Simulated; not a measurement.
## Single-point calculation of CuSi$_{11}$O$_{24}$ (part 1 of 2)

System: CuSi$_{11}$O$_{24}$ (defect cell, 36 atoms in the cell).
Method: DFT, PBE, plane waves, PAW, spin-polarised.

The structure derives from a Materials Project entry.

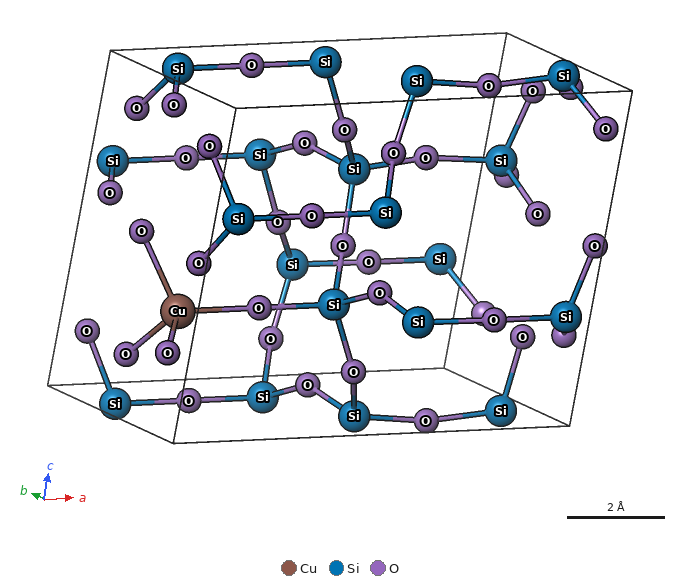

Figure 1. The structure (ball-and-stick view of the cell of the calculation, seen slightly off an axis). An atom can appear more than once, as a periodic image. Near neighbours in the periodic cell (some may lie outside the picture): Cu has 4 O at 1.77 to 1.84 Å; Si has 4 O at 1.60 to 1.63 Å; O has 1 Cu at 1.77 to 1.84 Å and 1 Si at 1.62 to 1.63 Å; O has 2 Si at 1.60 to 1.63 Å.

The input
```yaml
crystal:
  lattice:
    - [0.0, 0.0, -8.6285745866]
    - [7.6489545312, -4.4161259577, 0.0]
    - [-7.6489545313, -4.4161259576, 0.0]
  atoms:
    - { symbol: Cu, position: [0.0647413283, 0.3333333333, 0.3333333333], spin: 2.0 }
    - { symbol: Si, position: [0.0649828757, 0.6666666667, 1.0] }
    - { symbol: Si, position: [0.0589674078, 0.0, 0.6666666667] }
    - { symbol: Si, position: [0.4579602121, 0.3333333333, 0.3333333333] }
    - { symbol: Si, position: [0.4371251483, 0.6666666667, 1.0] }
    - { symbol: Si, position: [0.4305205297, 0.0, 0.6666666667] }
    - { symbol: Si, position: [0.9345755371, -0.0118596853, 0.3309395927] }
    - { symbol: Si, position: [0.9345755371, 0.335727074, 0.9905340553] }
    - { symbol: Si, position: [0.9345755371, 0.6761326114, 0.678526352] }
    - { symbol: Si, position: [0.5633197554, -0.0060100703, 0.3329418783] }
    - { symbol: Si, position: [0.5633197554, 0.3337247883, 0.9943813847] }
    - { symbol: Si, position: [0.5633197554, 0.6722852819, 0.6726767369] }
    - { symbol: O, position: [0.9819841908, 0.4146620287, 0.195462721] }
    - { symbol: O, position: [1.0037163533, 0.7373225818, 0.8724225566] }
    - { symbol: O, position: [0.9989818275, 0.0568302679, 0.5275819802] }
    - { symbol: O, position: [0.5209013181, 0.1944339052, 0.3887270316] }
    - { symbol: O, position: [0.4979330706, 0.5287107424, 0.0575838824] }
    - { symbol: O, position: [0.4899422331, 0.8604559466, 0.7223075671] }
    - { symbol: O, position: [0.4979330706, 0.8622064734, 0.1379559243] }
    - { symbol: O, position: [0.4899422331, 0.1951849538, 0.80621072] }
    - { symbol: O, position: [0.5209013181, 0.5276264597, 0.4722327615] }
    - { symbol: O, position: [-0.0180158092, 0.1141340256, 0.2520046379] }
    - { symbol: O, position: [0.0037163533, 0.4684333082, 0.9293440849] }
    - { symbol: O, position: [-0.0010181725, 0.8040850456, 0.6098363987] }
    - { symbol: O, position: [0.4899422331, 0.9443590996, 0.4714817129] }
    - { symbol: O, position: [0.5209013181, 0.2779396351, 0.139040207] }
    - { symbol: O, position: [0.4979330706, 0.6090827842, 0.8044601932] }
    - { symbol: O, position: [0.2703996455, 0.3333333333, 0.3333333333] }
    - { symbol: O, position: [0.2510502588, 0.6666666667, 1.0] }
    - { symbol: O, position: [0.2447549438, 0.0, 0.6666666667] }
    - { symbol: O, position: [0.7484782639, -0.0273491597, 0.3344404451] }
    - { symbol: O, position: [0.7484782639, 0.3322262216, 0.9715437285] }
    - { symbol: O, position: [0.7484782639, 0.6951229382, 0.6940158264] }
    - { symbol: O, position: [0.0037163533, 0.79424411, 0.1982333585] }
    - { symbol: O, position: [-0.0010181725, 0.1390846864, 0.862581621] }
    - { symbol: O, position: [-0.0180158092, 0.4712039456, 0.552532641] }
  host:
    lattice:
      - [5.0993030208, 0.0, 0.0]
      - [-2.5496515104, 4.4161259576, 0.0]
      - [0.0, 0.0, 8.6285745866]
    atoms:
      - { symbol: Si, position: [0.6666666667, 0.3333333333, 0.9372042429] }
      - { symbol: Si, position: [0.6666666667, 0.3333333333, 0.5627957571] }
      - { symbol: Si, position: [0.3333333333, 0.6666666667, 0.0627957571] }
      - { symbol: Si, position: [0.3333333333, 0.6666666667, 0.4372042429] }
      - { symbol: O, position: [0.0, 0.4173773689, 0.0] }
      - { symbol: O, position: [0.4173773689, 0.4173773689, 0.5] }
      - { symbol: O, position: [0.5826226311, 0.0, 0.5] }
      - { symbol: O, position: [0.5826226311, 0.5826226311, 0.0] }
      - { symbol: O, position: [0.0, 0.5826226311, 0.5] }
      - { symbol: O, position: [0.6666666667, 0.3333333333, 0.75] }
      - { symbol: O, position: [0.3333333333, 0.6666666667, 0.25] }
      - { symbol: O, position: [0.4173773689, 0.0, 0.0] }
basis:
  ecutwfc: "250 eV"
  xc_grid: 2
kpoints:
  mp_grid: { grid: [2, 2, 2], shift: [0.0, 0.0, 0.0] }
hamiltonian:
  xc: pbe
scf:
  occupations: { method: gaussian, width: 0.01 }
  algorithm: direct_min
output:
  forces: true
  eigenvalues: true
magnetization:
  spin_polarized: true
```

Run on 4 threads of Arm Neoverse V1, 24 GiB of memory available, shared host.

Launched with:
```bash
dft run input.yaml --threads 4 --pin off --max-ram 10240MiB --backend cpu --events-out ev --progress --plain --runs-dir out
```

The program's output
```
Warning: basis.ecutwfc = 250 eV is below the records' recommended 420 eV, and the density's cutoff is lower with it unless basis.ecutrho_ratio is high enough to keep the records' density cutoff: compare with a run at a higher cutoff
Engine: dft, aarch64-unknown-linux-gnu
Pseudopotentials: kind: paw
Pseudopotential: Cu, paw, valence charge 19, recommended cutoff 420 eV (normal), Cu.paw
Pseudopotential: Si, paw, valence charge 4, recommended cutoff 420 eV (normal), Si.paw
Pseudopotential: O, paw, valence charge 6, recommended cutoff 420 eV (normal), O.paw
Functional definition: PBE
  parameter kappa = 0.804
  parameter beta = 0.06672455060314922
  exchange = pbe_x(kappa = kappa, mu = beta*pi^2/3)
  correlation = pbe_c(beta = beta)
Crystal: 36 atoms, lattice volume = 582.925 Å³
Basis set: ecut = 250 eV, 5207 PW (Γ), exchange–correlation on 90×96×96 points (8 copies of the dense FFT grid, shifted against one another)
Bands: 141, of which v1, the nominal top of the filled ones, is band 104 counted from 1 (103 counted from 0)
Symmetry: 3 space group operations
Space group: P3 (ITA 143), of the structure as read, at distance tolerance 8.4e-5 Å
Magnetic group: BNS 143.1 (UNI 1231), of the structure as read, at distance tolerance 8.4e-5 Å
k-points: 4 of 8
Non-local potential: Cu, projectors of the file, l = 0: 3, l = 1: 2, l = 2: 3, l = 3: 1
Non-local potential: Si, projectors of the file, l = 0: 2, l = 1: 2, l = 2: 2
Non-local potential: O, projectors of the file, l = 0: 2, l = 1: 2, l = 2: 1
PAW form: soft (Blöchl's): semilocal exchange-correlation on the pseudo side does not see the compensation charge
PAW one-centre angular grid: Cu, 590 points (default); XC on 64 Gauss nodes
PAW one-centre angular grid: Si, 110 points (default); XC on 64 Gauss nodes
PAW one-centre angular grid: O, 110 points (default); XC on 64 Gauss nodes
Initial density: superposition of atomic densities (chi_scale 0.1, normalization cell, long waves kept (reshape's long-wave potential 0.47 eV rms))
Starting moments: Σ|m| = 2 μB on 1 of 36 sites
Initial wavefunctions: pseudopotential atomic-orbital guess
Functional: x = pbe(κ = 0.804, μ = 0.2195149727645171), c = pbe(β = 0.06672455060314922)
iter 1 solved again at ethr=3.96e-2 eV; its pass at ethr=1.00e-1 eV (dr2=8.20e1 eV) is discarded
SCF iter   1: F=—  HF=-27235.683789 eV  |F-HF|=—  |Δ(HF+E_count)|=         —  Δρ=8.30e-2 (↑4.50e-2 ↓8.30e-2)  dr2=8.21e1  dr2_m=8.64e0  M=0.082 μB ∫|m|=0.168 μB  β_m=0.30  ethr=3.96e-2  ⟨swp⟩=2.0  Hψ=6123  notcnv=0
preconditioner: auto → none  [metal: Δε(μ)=0.012 eV  Ē_g=17.125 eV  σ=0.010 eV  W_gap=0.48  n_scr=132 (ndim 8)  ℏωp=21.7 eV  f_vac=0.200  D(μ)=47.31/eV (n_scr^D=550)  sad-step TF]
SCF iter   2: F=—  HF=-27225.622577 eV  |F-HF|=—  |Δ(HF+E_count)|=    1.01e1  Δρ=3.65e-2 (↑3.65e-2 ↓3.50e-2)  dr2=2.12e1  dr2_m=1.16e0  M=3.000 μB ∫|m|=3.034 μB  β_m=0.30  ethr=3.96e-2  ⟨swp⟩=2.5  Hψ=2264  notcnv=0
preconditioner: auto → Resta (q_TF=auto, 2.296 Å⁻¹)  ε∞=2.7  [insulator: Δε(μ)=0.128 eV  Ē_g=16.602 eV  σ=0.010 eV  W_gap=1.00  n_scr=132 (ndim 8)  ℏωp=21.7 eV  f_vac=0.203  D(μ)=0.00/eV (n_scr^D=0)  ε∞_Penn≈2.7]
spin=Collinear: Resta preconditioning applied to the charge; magnetization (m = ρ↑ − ρ↓) channel mixes plain (no charge-response kernel on spin).
SCF iter   3: F=—  HF=-27222.632308 eV  |F-HF|=—  |Δ(HF+E_count)|=    2.99e0  Δρ=5.16e-2 (↑2.16e-2 ↓5.16e-2)  dr2=3.84e1  dr2_m=3.40e0  M=0.640 μB ∫|m|=0.737 μB  β_m=0.30  ethr=1.02e-2  ⟨swp⟩=3.8  Hψ=2363  notcnv=0
SCF iter   4: F=—  HF=-27220.409040 eV  |F-HF|=—  |Δ(HF+E_count)|=    2.22e0  Δρ=3.33e-2 (↑1.29e-2 ↓3.33e-2)  dr2=5.60e0  dr2_m=1.13e0  M=3.000 μB ∫|m|=3.068 μB  β_m=1.00  ethr=1.02e-2  ⟨swp⟩=4.9  Hψ=2472  notcnv=0  defer=4
SCF iter   5: F=—  HF=-27220.950980 eV  |F-HF|=—  |Δ(HF+E_count)|=   5.42e-1  Δρ=4.22e-2 (↑6.66e-3 ↓4.22e-2)  dr2=8.16e0  dr2_m=2.59e0  M=3.000 μB ∫|m|=3.072 μB  β_m=0.30  ethr=2.71e-3  ⟨swp⟩=5.2  Hψ=2801  notcnv=0  defer=2
SCF iter   6: F=—  HF=-27220.324462 eV  |F-HF|=—  |Δ(HF+E_count)|=   6.27e-1  Δρ=2.22e-2 (↑2.83e-3 ↓2.22e-2)  dr2=2.73e0  dr2_m=5.59e-1  M=3.000 μB ∫|m|=3.087 μB  β_m=0.30  ethr=2.71e-3  ⟨swp⟩=2.0  Hψ=2256  notcnv=0
SCF iter   7: F=—  HF=-27220.147199 eV  |F-HF|=—  |Δ(HF+E_count)|=   1.77e-1  Δρ=1.01e-2 (↑3.19e-3 ↓1.01e-2)  dr2=8.44e-1  dr2_m=7.56e-2  M=3.000 μB ∫|m|=3.104 μB  β_m=1.00  ethr=1.32e-3  ⟨swp⟩=2.0  Hψ=2256  notcnv=0
SCF iter   8: F=—  HF=-27220.199771 eV  |F-HF|=—  |Δ(HF+E_count)|=   5.26e-2  Δρ=1.63e-2 (↑3.15e-3 ↓1.63e-2)  dr2=1.04e0  dr2_m=4.66e-1  M=3.000 μB ∫|m|=3.138 μB  β_m=1.00  ethr=4.08e-4  ⟨swp⟩=7.0  Hψ=2647  notcnv=0
iter 9 solved again at ethr=3.35e-5 eV; its pass at ethr=4.08e-4 eV (dr2=6.94e-2 eV) is discarded
SCF iter   9: F=—  HF=-27220.077440 eV  |F-HF|=—  |Δ(HF+E_count)|=   1.22e-1  Δρ=4.65e-3 (↑4.58e-3 ↓4.65e-3)  dr2=6.97e-2  dr2_m=1.03e-1  M=3.000 μB ∫|m|=3.120 μB  β_m=0.30  ethr=3.35e-5  ⟨swp⟩=6.0  Hψ=4840  notcnv=0  defer=8
SCF iter  10: F=—  HF=-27220.127697 eV  |F-HF|=—  |Δ(HF+E_count)|=   5.03e-2  Δρ=3.87e-3 (↑3.12e-3 ↓3.87e-3)  dr2=1.61e-2  dr2_m=6.33e-2  M=3.000 μB ∫|m|=3.122 μB  β_m=0.30  ethr=3.35e-5  ⟨swp⟩=6.2  Hψ=2501  notcnv=1  defer=2
Mixer restart at iter 10: flushing history
spin-set hold released at iteration 10 (site moments contracting): the magnetisation degrees of freedom join the quasi-Newton model from the next iteration; the mixer history was flushed
SCF iter  11: F=—  HF=-27220.152017 eV  |F-HF|=—  |Δ(HF+E_count)|=   2.43e-2  Δρ=2.30e-3 (↑2.21e-3 ↓2.30e-3)  dr2=5.11e-3  dr2_m=2.65e-2  M=3.000 μB ∫|m|=3.126 μB  ethr=7.79e-6  ⟨swp⟩=6.4  Hψ=2805  notcnv=0  defer=2
Mixer restart at iter 11: flushing history
SCF iter  12: F=—  HF=-27220.178383 eV  |F-HF|=—  |Δ(HF+E_count)|=   2.64e-2  Δρ=7.26e-4 (↑3.70e-4 ↓7.26e-4)  dr2=8.26e-3  dr2_m=6.16e-4  M=3.000 μB ∫|m|=3.135 μB  ethr=2.47e-6  ⟨swp⟩=5.9  Hψ=3491  notcnv=0
SCF iter  13: F=—  HF=-27220.177074 eV  |F-HF|=—  |Δ(HF+E_count)|=   1.31e-3  Δρ=2.65e-4 (↑6.74e-5 ↓2.65e-4)  dr2=4.92e-4  dr2_m=7.42e-5  M=3.000 μB ∫|m|=3.137 μB  ethr=2.47e-6  ⟨swp⟩=5.6  Hψ=2689  notcnv=0
SCF iter  14: F=—  HF=-27220.177014 eV  |F-HF|=—  |Δ(HF+E_count)|=   6.08e-5  Δρ=1.72e-5 (↑1.72e-5 ↓1.25e-5)  dr2=3.51e-6  dr2_m=3.26e-7  M=3.000 μB ∫|m|=3.138 μB  ethr=2.38e-7  ⟨swp⟩=2.0  Hψ=1963  notcnv=0
SCF iter  15: F=—  HF=-27220.177013 eV  |F-HF|=—  |Δ(HF+E_count)|=   5.25e-7  Δρ=2.52e-6 (↑1.44e-6 ↓2.52e-6)  dr2=4.28e-8  dr2_m=6.62e-9  M=3.000 μB ∫|m|=3.138 μB  ethr=1.70e-9  ⟨swp⟩=3.0  Hψ=2176  notcnv=0
SCF iter  16: F=-27220.177013 eV  HF=-27220.177013 eV  |F-HF|=1.01e-9  |Δ(HF+E_count)|=   3.02e-9  Δρ=3.87e-7 (↑3.87e-7 ↓2.75e-7)  dr2=1.20e-9  dr2_m=1.71e-10  M=3.000 μB ∫|m|=3.138 μB  ethr=2.07e-11  ⟨swp⟩=3.0  Hψ=2597  notcnv=0
SCF iter  17: F=-27220.177013 eV  HF=-27220.177013 eV  |F-HF|=9.86e-10  |Δ(HF+E_count)|=  2.55e-11  Δρ=3.93e-7 (↑3.93e-7 ↓2.77e-7)  dr2=1.22e-9  dr2_m=1.78e-10  M=3.000 μB ∫|m|=3.138 μB  ethr=9.04e-12 (applied; sched 1.00e-12)  ⟨swp⟩=4.0  Hψ=2785  notcnv=0
SCF 1 converged in 17 iterations: F = -27220.177013 eV  dr2 = 1.22e-9
  Residual-converged pass: ⟨swp⟩=2.0  Hψ=1151  notcnv=0  max |occ|·‖R‖ = 6.6e-6 eV (tolerance 6.7e-6 eV)  dr2=1.22e-9  dr2_m=1.81e-10  dr2_onsite=2.65e-10  max |Δocc| = 2.4e-182
  greatest PAW one-centre occupation: 1.002 electrons in one spin orbital (limit 2), on the Cu atom at site 0 (counted from 0), in its partial waves of l = 1
```

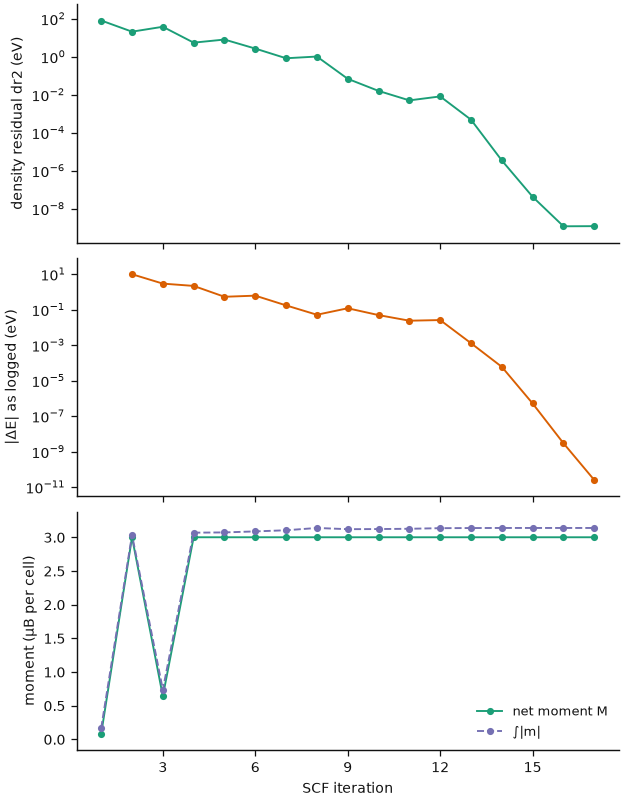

Figure 2. Convergence of the self-consistent field: density residual dr2, size of the energy change and magnetic moment against the SCF iteration. The residual falls almost steadily, with no more than small rises. The net moment goes from 0.1 to 3.0 μB per cell.

```
SCF converged after 17 iterations
Magnetization: 3.0000 μB (105.0000 up, 102.0000 down)
Absolute magnetization: 3.1366 μB (∫|ρ↑−ρ↓|, with the PAW one-centre terms)
Spin contamination: 0.0047 ħ² per cell (⟨S²⟩ above its minimum at these occupations)
Per-site moments (μB) at R_I (Å): [(0.9291728457615228, 0.7319969783423722), (5.221512455029233e-5, 0.6622672209498782), (0.00010479047691195549, 0.6612711648001109), (0.004727425589850498, 0.6675818895953858), (-1.5332032900966963e-6, 0.6622939383819427), (-2.964165036711198e-6, 0.6611930380941597), (0.0010648547102619231, 0.6654366455043011), (0.0010648547102616076, 0.6654366455043011), (0.001064854710261797, 0.6654366455043011), (-6.711630382165735e-7, 0.6639443249746834), (-6.711630382307269e-7, 0.6639443249746834), (-6.711630382654591e-7, 0.6639443249746834), (0.3243509087848493, 0.673721318363591), (0.03210927743919833, 0.6704552958272815), (0.007517910677496023, 0.6701920602058582), (0.01915486148688971, 0.6700635792779683), (0.000514687812338599, 0.6695257003460962), (0.0027565832550237933, 0.6685353206475466), (0.0005146878123385892, 0.6695257003460954), (0.0027565832550237985, 0.668535320647547), (0.019154861486889628, 0.6700635792779684), (0.32435090878484935, 0.6737213183635908), (0.03210927743919843, 0.670455295827282), (0.007517910677496126, 0.6701920602058579), (0.002756583255023785, 0.6685353206475471), (0.01915486148688971, 0.6700635792779679), (0.000514687812338549, 0.6695257003460958), (0.3027155241446541, 0.6675818895953858), (0.0009012682304194268, 0.6622672209498782), (0.0020064659133027752, 0.6611930380941597), (0.022814000742521177, 0.6639443249746834), (0.0228140007425212, 0.6639443249746834), (0.0228140007425213, 0.6639443249746834), (0.032109277439198426, 0.6704552958272818), (0.007517910677496094, 0.670192060205858), (0.3243509087848493, 0.6737213183635908)]
Free energy (F): -27220.177013 eV
Harris-Foulkes:  -27220.177013 eV  (|F-HF|=9.86e-10)
Internal energy: -27220.177013 eV  (E = F + TS)
E sigma→0 (E₀):  -27220.177013 eV
Fermi energy:    0.919085 eV
```

Run time: the run behind this (36 atoms in its input) needed 66 s on 4 threads of Arm Neoverse V1. The machine was shared with other jobs. The program was a development build.
